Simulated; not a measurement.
# Spin–orbit coupling in the absorption of La₂O₃

La₂O₃ (space group P3̄m1, No. 164), a = 3.931 Å and c = 6.112 Å. Both runs use PBE on 6 × 6 × 4 k-points, from independent transitions between the bands; one adds spin–orbit coupling. The plot shows ε₂ for a field along the optic axis.

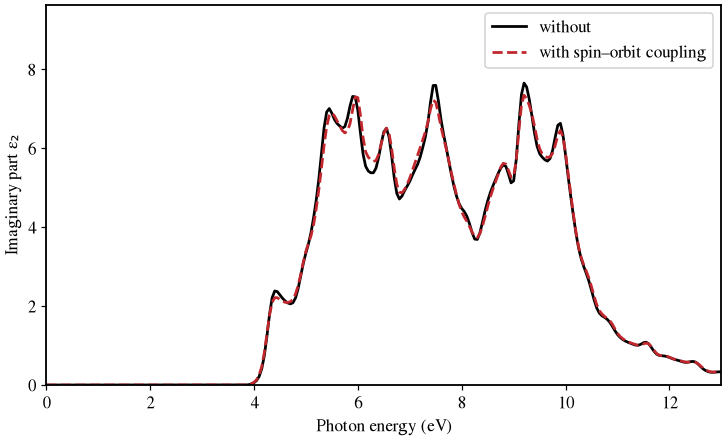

| run | smallest vertical gap (eV) | ε∞, field along the optic axis |
| --- | --- | --- |
| without | 3.97 | 4.91 |
| with spin–orbit coupling | 3.96 | 4.91 |

The smallest vertical gap changes by less than 0.02 eV. In the range drawn the two curves lie at most 6 % of the tallest peak apart. Small bumps can be left over from the k-mesh. Excitons are missing, so measured absorption is stronger near its onset. Local fields are left out. PBE as a rule gives too small a gap.

Values given without a source come from calculations.

Run times and hardware (SCF and optical response, La2O3, 5 atoms, k-mesh 7×7×4, cutoff 420 eV, dense mesh 6×6×4), all on 4 threads of Arm Neoverse V1, shared host:

| level | wall time |
| --- | --- |
| PBE | 34 s |
| PBE, spin-orbit | 5.6 min |
